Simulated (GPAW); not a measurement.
Consider Ti on a Zr site in ZrSi.

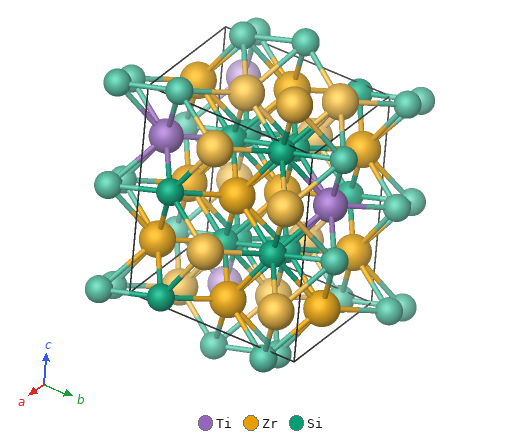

The structure (titanium purple, zirconium orange, silicon teal). Some periodic images of atoms are drawn too.

```xyz
16
Lattice="1.8820 4.9585 -3.7480 1.8820 -4.9585 -3.7480 -7.5280 0.0000 0.0000" Properties=species:S:1:pos:R:3 pbc="T T T"
Ti   -3.7642    3.5401   -2.8162
Zr   -5.6441   -1.4310   -2.8338
Zr   -0.0017    3.5170   -2.8145
Zr   -1.8873   -1.4326   -2.7961
Zr   -1.8892    1.4317   -4.6854
Zr   -3.7588   -3.5278   -4.6915
Zr    1.8901    1.4260   -4.6910
Zr   -0.0064   -3.5310   -4.6849
Si   -3.7619    0.8207   -2.8147
Si   -3.7485    0.7714   -6.5663
Si    0.0008    0.7660   -2.8152
Si   -0.0159    0.7708   -6.5578
Si   -3.8042   -0.7912   -0.9179
Si   -3.7265   -0.7921   -4.7107
Si    0.0366   -0.7967   -0.9160
Si   -0.0414   -0.7966   -4.7137
```

Absorber: atom 1, with 4 Si at 2.68 Å, 1 Si at 2.72 Å and 2 Si at 2.88 Å (7-fold; the defect atom itself). Method: GPAW, PBE, excited-electron core hole (neutral cell), 16-atom cell with 6.5 Å between holes, 3×3×3 k points, dipole transitions, Gaussian full width 0.94 eV up to 4 eV, rising linearly to 3.5 eV at 25 eV.

Question: Where do the maxima of the Ti K edge fall?

Main maxima up to 27 eV above the zero (height): 6.9 eV (1.39), 9.4 eV (1.23), 14.5 eV (1.20), 17.7 eV (1.26) and 24.8 eV (1.48). A K edge sees empty p states, which here mix into the lowest empty bands, so that weight starts at the zero. The total-energy difference is 4983.68 eV. One term is added: -22.82 eV, since the hole is spin-paired here and a spin-polarised one costs that much less in the free atom (computed apart). The photon energy is then 4960.86 eV. The tabulated edge of the element is 4966 eV. The functional leaves an error of a few eV in such absolute values.

The Ti K spectrum (energy from the lowest empty level; intensity scaled to a mean of 1 over the first 20 eV):

```csv
E (eV),isotropic,ε ∥ x,ε ∥ y,ε ∥ z
-2.0,0.00,0.00,0.00,0.00
-0.5,0.02,0.03,0.02,0.03
1.0,0.30,0.34,0.22,0.34
2.5,0.39,0.46,0.38,0.34
4.0,0.84,0.89,0.72,0.90
5.5,1.06,1.38,0.77,1.03
7.0,1.39,1.14,1.58,1.44
8.5,1.12,1.02,1.24,1.09
10.0,1.16,1.02,1.21,1.24
11.5,0.93,0.82,1.07,0.91
13.0,1.12,1.18,1.20,0.96
14.5,1.20,1.06,1.35,1.19
16.0,1.18,1.21,1.24,1.09
17.5,1.26,1.49,1.12,1.16
19.0,1.24,1.41,1.10,1.20
20.5,1.21,1.28,1.09,1.25
22.0,1.23,1.27,1.11,1.31
23.5,1.39,1.36,1.27,1.53
25.0,1.47,1.38,1.49,1.55
26.5,1.34,1.23,1.51,1.29
```

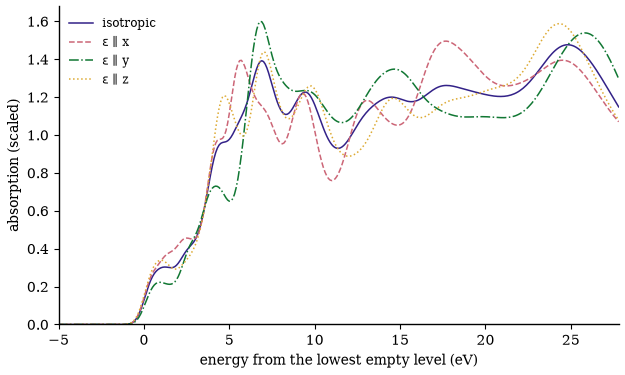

The Ti K edge.

Quadrupole 1s→3d transitions, which feed the pre-edge, are not in the dipole spectrum. In so small a cell the defects form an ordered array, and no site is far from one. The mesh is coarse (0.35 Å⁻¹ between points), so small maxima may be mesh ripples. Lifetime broadening is put in by hand, and intensities beyond about 20 eV depend on it and on the partial waves.

Measured cost of the runs behind these results (GPAW, PBE, Zr7TiSi8, 16 atoms, cutoff 400 eV), all on 4 MPI ranks of Arm Neoverse V1, shared host:

| run | k-mesh | spectrum's k-mesh | empty bands | core hole | wall time |
| --- | --- | --- | --- | --- | --- |
| SCF | 3×3×3 | – | – | – | 67 s |
| core-level spectrum | 3×3×2 | 3×3×3 | 172 | XCH | 3.3 min |

[Banner, clock and machine lines of the logs are left out without a mark of their own.]

[Logs are printed without paths, hosts, clocks, repeated set-up lines and the standing remarks that a program may print on its own settings, such as how far it seeks lower states.]

[Hosts, paths, dates, database ids (printed as entryN), source tags and the programs' standing remarks are cut or masked in the printed files.]

[Lists of maxima count a maximum above −3 eV only where it reaches 4 % of the highest in the window and stands out from its surroundings by 2 % of it (1.5 % where it reaches 55 %); shoulders and weaker maxima are passed over, and of the rest the first, up to two pre-edge ones and the few strongest are named.]
